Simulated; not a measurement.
# A convergence test on Cs2SnBr6 (Fm-3m): k mesh of the density

Aim: see how gap, energy and time of Cs2SnBr6 (Fm-3m) follow the k mesh of the density.

Calculated with an electronic-structure code; DFT, LDA, plane waves, PAW.

## 1. The starting structure

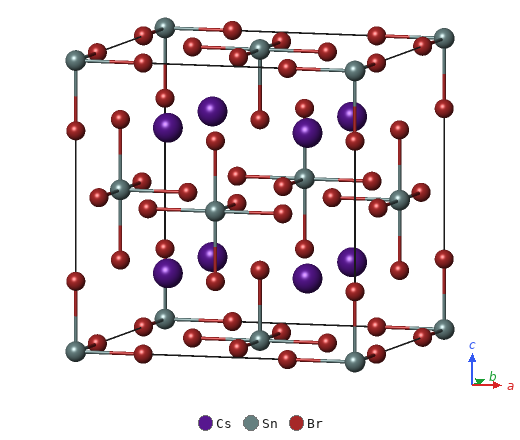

Start, viewed slightly off an axis; caesium purple, tin teal, bromine red. This picture shows the conventional cell, with its axes. Some periodic images of atoms are drawn too.

Structure file:

```cif
data_structure
_symmetry_space_group_name_H-M 'Fm-3m'
_symmetry_Int_Tables_number 225
_cell_length_a 10.8265
_cell_length_b 10.8265
_cell_length_c 10.8265
_cell_angle_alpha 90.000
_cell_angle_beta 90.000
_cell_angle_gamma 90.000
_cell_volume 1269.01
loop_
_atom_site_label
_atom_site_type_symbol
_atom_site_symmetry_multiplicity
_atom_site_Wyckoff_symbol
_atom_site_fract_x
_atom_site_fract_y
_atom_site_fract_z
_atom_site_occupancy
Cs1 Cs 8 c 0.25000 0.25000 0.75000 1
Sn1 Sn 4 a 0.00000 0.00000 0.00000 1
Br1 Br 24 e 0.50000 0.00000 0.74148 1
```

Geometry: measured lattice cell, ions relaxed with LDA; the structure entry is the Materials Project's. The runs that relaxed it are not among those shown. Spin-orbit coupling is left out unless a step names it. The default PAW set here is soft_2. Its files were made with PBE.

## 2. k mesh of the density: 2×2×2

Input file input.yaml:

```yaml
crystal:
  lattice:
    - [0.0, 5.41325, 5.41325]
    - [5.41325, 0.0, 5.41325]
    - [5.41325, 5.41325, 0.0]
  atoms:
    - { symbol: Cs, position: [0.75, 0.75, 0.75] }
    - { symbol: Cs, position: [0.25, 0.25, 0.25] }
    - { symbol: Sn, position: [0.0, 0.0, 0.0] }
    - { symbol: Br, position: [0.2414846498, 0.2414846498, 0.7585153502] }
    - { symbol: Br, position: [0.7585153502, 0.7585153502, 0.2414846498] }
    - { symbol: Br, position: [0.7585153502, 0.2414846498, 0.2414846498] }
    - { symbol: Br, position: [0.2414846498, 0.7585153502, 0.2414846498] }
    - { symbol: Br, position: [0.2414846498, 0.7585153502, 0.7585153502] }
    - { symbol: Br, position: [0.7585153502, 0.2414846498, 0.7585153502] }
kpoints:
  mp_grid: { grid: [2, 2, 2] }
  band_path:
    path:
      - [0.0, 0.0, 0.0]
      - [0.5, 0.0, 0.5]
      - [0.625, 0.25, 0.625]
      - [0.375, 0.375, 0.75]
      - [0.5, 0.5, 0.5]
      - [0.5, 0.25, 0.75]
    npoints: 1
hamiltonian:
  xc: lda
scf:
  occupations: { method: fixed }
  n_extra_bands: 7
output:
  eigenvalues: true
```

On the command line:

```console
dft run input.yaml --threads 24 --pin off --max-ram 82944MiB --backend cuda --events-out ev --progress --plain --runs-dir out --devices 1 --max-vram 78GiB
```

Numbers of over 12 decimals in the logs are rounded to 6 here.

The log of the run:

```text
scf.n_extra_bands = 7 over 37 filled bands (N_el = 74.0): the run solves 44 bands
GPUs: using 1 of 1 available (devices: 1).
Engine: dft, aarch64-unknown-linux-gnu
Pseudopotentials: kind: paw
Pseudopotential: Cs, paw, valence charge 9, recommended cutoff 420 eV (normal), Cs.paw
Pseudopotential: Sn, paw, valence charge 14, recommended cutoff 420 eV (normal), Sn.paw
Pseudopotential: Br, paw, valence charge 7, recommended cutoff 420 eV (normal), Br.paw
Functional definition: SPW92
  exchange = slater_x
  correlation = pw_c
device memory: the entry about to start is reckoned to put 5.5 GiB on a device that reports 170.1 GiB free (of which the cap on the GPU budget leaves the run 78.0 GiB)
GPU FFT provider: cuFFT
GPU libraries: cuBLAS 13.8.1, cuFFT 12.4.0, cuSOLVER 12.3.2
GPU matrix products: emulated (plane waves: as basis.precision tells), large ones in fixed point in workspaces of 1.00 GiB
Crystal: 9 atoms, lattice volume = 317.252 Å³
Basis set: ecut = 420 eV, 6183 PW (Γ)
Bands: 44, of which v1, the nominal top of the filled ones, is band 37 counted from 1 (36 counted from 0)
Symmetry: 48 space group operations
Space group: Fm-3m (ITA 225), of the structure as read, at distance tolerance 6.8e-5 Å
k-points: 3 of 8
Non-local potential: Cs, projectors of the file, l = 0: 3, l = 1: 2, l = 2: 2, l = 3: 2
Non-local potential: Sn, projectors of the file, l = 0: 2, l = 1: 2, l = 2: 2, l = 3: 2
Non-local potential: Br, projectors of the file, l = 0: 2, l = 1: 2, l = 2: 2
PAW form: soft (Blöchl's): semilocal exchange-correlation on the pseudo side does not see the compensation charge
PAW frozen core: Cs, regenerated for the run's functional, and the local potential with it (the file was generated under x = pbe(κ = 0.804, μ = 0.219515), c = pbe(β = 0.066725))
PAW frozen core: Sn, regenerated for the run's functional, and the local potential with it (the file was generated under x = pbe(κ = 0.804, μ = 0.219515), c = pbe(β = 0.066725))
PAW frozen core: Br, regenerated for the run's functional, and the local potential with it (the file was generated under x = pbe(κ = 0.804, μ = 0.219515), c = pbe(β = 0.066725))
PAW one-centre angular grid: Cs, 194 points (default); XC on 64 Gauss nodes
PAW one-centre angular grid: Sn, 590 points (default); XC on 64 Gauss nodes
PAW one-centre angular grid: Br, 110 points (default); XC on 64 Gauss nodes
Initial density: superposition of atomic densities (neutral atoms: chi_scale 0, normalization atom), corrected by the library's trained network
Initial wavefunctions: pseudopotential atomic-orbital guess
GPU buffer pool allocated for 157464 grid points (all kernels)
GPU transforms: local potential and band sums: pruned to the plane-wave sphere, on 50×54×54
Functional: x = slater, c = lda
SCF iter   1: F=—  HF=-33063.498441 eV  |F-HF|=—  |Δ(HF+E_count)|=         —  Δρ=4.39e-3  dr2=3.59e-2  ethr=1.77e-3  ⟨swp⟩=5.0  Hψ=517  notcnv=0  defer=14
preconditioner: auto → Resta (q_TF=auto, 2.141 Å⁻¹)  ε∞=3.4  [insulator: Δε(μ)=1.169 eV  Ē_g=10.410 eV  n_scr=58 (ndim 8)  ℏωp=16.1 eV  f_vac=0.023  ε∞_Penn≈3.4]
SCF iter   2: F=—  HF=-33063.496111 eV  |F-HF|=—  |Δ(HF+E_count)|=   2.33e-3  Δρ=2.25e-3  dr2=1.10e-2  ethr=4.86e-5  ⟨swp⟩=3.0  Hψ=256  notcnv=0  defer=14
SCF iter   3: F=—  HF=-33063.494062 eV  |F-HF|=—  |Δ(HF+E_count)|=   2.05e-3  Δρ=3.32e-4  dr2=8.02e-4  ethr=1.48e-5  ⟨swp⟩=3.0  Hψ=205  notcnv=0  defer=14
SCF iter   4: F=—  HF=-33063.493897 eV  |F-HF|=—  |Δ(HF+E_count)|=   1.65e-4  Δρ=1.28e-4  dr2=6.74e-5  ethr=1.08e-6  ⟨swp⟩=2.0  Hψ=198  notcnv=0  defer=14
SCF iter   5: F=—  HF=-33063.493922 eV  |F-HF|=—  |Δ(HF+E_count)|=   2.49e-5  Δρ=2.81e-5  dr2=5.24e-6  ethr=9.11e-8  ⟨swp⟩=2.7  Hψ=238  notcnv=0  defer=14
SCF iter   6: F=—  HF=-33063.493923 eV  |F-HF|=—  |Δ(HF+E_count)|=   1.02e-6  Δρ=8.01e-6  dr2=3.37e-7  ethr=7.08e-9  ⟨swp⟩=2.0  Hψ=230  notcnv=0  defer=14
SCF iter   7: F=-33063.493923 eV  HF=-33063.493923 eV  |F-HF|=1.32e-8  |Δ(HF+E_count)|=   8.62e-8  Δρ=2.54e-6  dr2=3.15e-8  ethr=1.35e-10  ⟨swp⟩=16.0  Hψ=745  notcnv=0
SCF 1 converged in 7 iterations: F = -33063.493923 eV  dr2 = 3.15e-8
[...]
device memory: the entry about to start is reckoned to put 7.5 GiB on a device that reports 170.1 GiB free (of which the cap on the GPU budget leaves the run 78.0 GiB)
NSCF: frozen V_eff on 6 k-points
SCF converged after 7 iterations
Free energy (F): -33063.493923 eV
Harris-Foulkes:  -33063.493923 eV  (|F-HF|=1.32e-8)
Internal energy: -33063.493923 eV  (E = F + TS)
E sigma→0 (E₀):  -33063.493923 eV
Fermi energy:    2.652279 eV
--- Per-component energies (eV) ---
  E_band       = -383.817000
  E_kinetic    = 1277.526970
  E_local      = -3611.617835  (includes V_loc(G=0)·N_el)
  E_nonlocal   = 470.177676
  E_hartree    = 1472.225374
  E_xc         = -2290.359953
  E_vxc        = -979.566641  (∫ρ·V_xc dr)
  E_paw        = -26771.756039  (= ΣΔE_a)
  E_vpaw       = -484.789601  (= ΣTr[D̂ρ^β])
  E_aug_tail   = -0.000005  (compensation charges beyond the density's cutoff)
  E_ewald      = -3611.895190
  E_core_change = 2.205079  (= ΣΔE_core)
  E_smearing   = -0.000000  (= −TS)
  E_closure    = -0.000000  (closes the sum)
  Σ components = -33063.493923   (vs F -33063.493923, Δ=0.00e0)
--- Band table (eV) ---
  k-point 0: bands = [... 33 lower, 2.2431, 2.6523, 2.6523, 2.6523, 3.8490, 7.4149, 7.6811, 7.6811, ... 3 higher]
  k-point 1: bands = [... 33 lower, 2.1984, 2.3585, 2.3982, 2.3982, 4.8070, 7.3404, 8.7285, 8.9406, ... 3 higher]
  k-point 2: bands = [... 33 lower, 1.9810, 1.9863, 1.9863, 2.6283, 5.0860, 8.5197, 8.5197, 8.8362, ... 3 higher]
```

It took 0.94 s on 1 × NVIDIA GB200 (shared by 2 runs) with 24 threads of Arm Neoverse V2, shared host; peak memory 1.1 GiB; 2 s of CPU time.

Numbers from this step:

| Quantity | Value |
| --- | --- |
| gap | 1.197 eV |
| valence top at | Γ |
| conduction bottom at | Γ |
| least direct gap | 1.197 eV |

The gap is direct, at Γ.

## 3. k mesh of the density: 4×4×4 (the default)

input.yaml, the sections that differ from step 2:

```yaml
kpoints:
  mp_grid: { grid: [4, 4, 4] }
  band_path:
    path:
      - [[0.0, 0.0, 0.0], [0.5, 0.0, 0.5], [0.625, 0.25, 0.625]]
      - [[0.375, 0.375, 0.75], [0.0, 0.0, 0.0], [0.5, 0.5, 0.5], [0.5, 0.25, 0.75], [0.5, 0.0, 0.5]]
    npoints: 10
scf:
  occupations: { method: fermi_dirac, width: 0.02 }
  n_extra_bands: 7
# crystal, hamiltonian, output: as in step 2
```

The log of the run:

```text
[...]
GPUs: using 1 of 1 available (devices: 1).
[...]
GPU FFT provider: cuFFT
GPU libraries: cuBLAS 13.8.1, cuFFT 12.4.0, cuSOLVER 12.3.2
[...]
Crystal: 9 atoms, lattice volume = 317.252 Å³
Basis set: ecut = 420 eV, 6183 PW (Γ)
Bands: 44, of which v1, the nominal top of the filled ones, is band 37 counted from 1 (36 counted from 0)
[... 1 set-up line as in the run before ...]
[...]
--- Band table (eV; the first three rows and the last of 8) ---
  k-point 0: bands = [... 33 lower, 2.2289, 2.6368, 2.6368, 2.6368, 3.8442, 7.4108, 7.6772, 7.6772, ... 3 higher]
  k-point 1: bands = [... 33 lower, 2.2168, 2.4728, 2.4728, 2.5220, 4.3459, 7.5615, 7.9912, 8.2645, ... 3 higher]
  k-point 2: bands = [... 33 lower, 2.1841, 2.3436, 2.3837, 2.3837, 4.7998, 7.3378, 8.7246, 8.9351, ... 3 higher]
  k-point 7: bands = [... 33 lower, 1.9626, 2.0197, 2.3206, 2.3206, 5.0949, 8.3655, 8.7735, 8.7735, ... 3 higher]
[key lines of the parts left out:]
SCF converged after 7 iterations
Free energy (F): -33063.606100 eV
Fermi energy:    3.260302 eV
```

It took 1.6 s on 1 × NVIDIA GB200 (shared by 2 runs) with 24 threads; peak memory 1.1 GiB; 4.4 s of CPU time.

This step gave:

```yaml
gap: 1.207 eV
valence_top_at: Γ
conduction_bottom_at: Γ
least_direct_gap: 1.207 eV
```

The gap is 1.207 eV, +0.011 eV from the run before at this level.

## 4. k mesh of the density: 6×6×6

input.yaml, the sections that differ from step 3:

```yaml
kpoints:
  mp_grid: { grid: [6, 6, 6] }
  band_path:
    path:
      - [0.0, 0.0, 0.0]
      - [0.5, 0.0, 0.5]
      - [0.625, 0.25, 0.625]
      - [0.375, 0.375, 0.75]
      - [0.5, 0.5, 0.5]
      - [0.5, 0.25, 0.75]
    npoints: 1
scf:
  occupations: { method: fixed }
  n_extra_bands: 7
# crystal, hamiltonian, output: as in step 3
```

The log of the run:

```text
[...]
GPUs: using 1 of 1 available (devices: 1).
[...]
GPU FFT provider: cuFFT
GPU libraries: cuBLAS 13.8.1, cuFFT 12.4.0, cuSOLVER 12.3.2
[...]
Crystal: 9 atoms, lattice volume = 317.252 Å³
Basis set: ecut = 420 eV, 6183 PW (Γ)
Bands: 44, of which v1, the nominal top of the filled ones, is band 37 counted from 1 (36 counted from 0)
[... 1 set-up line as in the run before ...]
[...]
--- Band table (eV; the first three rows and the last of 16) ---
  k-point 0: bands = [... 33 lower, 2.2288, 2.6366, 2.6366, 2.6366, 3.8443, 7.4107, 7.6772, 7.6772, ... 3 higher]
  k-point 1: bands = [... 33 lower, 2.2262, 2.5435, 2.5435, 2.5828, 4.1103, 7.6249, 7.7010, 7.9651, ... 3 higher]
  k-point 2: bands = [... 33 lower, 2.2022, 2.4208, 2.4208, 2.4486, 4.5717, 7.4654, 8.3129, 8.5848, ... 3 higher]
  k-point 15: bands = [... 33 lower, 1.9626, 2.0114, 2.1372, 2.4749, 5.0907, 8.3999, 8.6460, 8.8686, ... 3 higher]
[key lines of the parts left out:]
SCF converged after 7 iterations
Free energy (F): -33063.606456 eV
Fermi energy:    2.636644 eV
```

Run time: 1.8 s. Hardware: 1 × NVIDIA GB200 (shared by 2 runs) with 24 threads; peak memory 1 GiB.

This step gave:

```yaml
gap: 1.208 eV
valence_top_at: Γ
conduction_bottom_at: Γ
least_direct_gap: 1.208 eV
```

The gap is 1.208 eV, as in the run before at this level.

## 5. The series

Differences are against the last row; a negative gap means that bands overlap, and a run with a band path holds that path's time. Times are wall times on 1 × NVIDIA GB200 (shared by 2 runs) with 24 threads of Arm Neoverse V2, shared host, good to a factor of about two.

```csv
k mesh of the density,gap (eV),direct gap (eV),gap error (eV),energy error (meV/atom),irreducible k,time
2×2×2,1.197,1.197,−0.011,+12.5,3,0.94 s
4×4×4,1.207,1.207,−0.0002,+0.0,8,1.6 s
6×6×6,1.208,1.208,+0.000,+0.0,16,1.8 s
```

## 6. Results

```yaml
2x2x2: 1.197 eV
4x4x4: 1.207 eV
6x6x6: 1.208 eV
```

In words: The gap holds to 0.02 eV from 2×2×2 on, the cheapest setting tried. At 2×2×2 the gap is off by −0.011 eV and the energy by +13 meV/atom. The gap is read over the mesh and added points near the edges, so meshes differ mainly through the density and, for a hybrid, the exchange operator.

[Paths, hosts, dates, memory and timing lines, banners, echoed tables and standing remarks are left out of the program output.]

[Logs are printed without paths, hosts, clocks, repeated set-up lines and the standing remarks that a program may print on its own settings, such as how far it seeks lower states.]

[Runs of the session that timed out or met a known fault of the program may be left out.]

[Cells called generated may have been cut or substituted from an entry of the Crystallography Open Database or the Materials Project.]

[Hosts, paths, dates, database ids (printed as entryN), source tags and the programs' standing remarks are cut or masked in the printed files.]
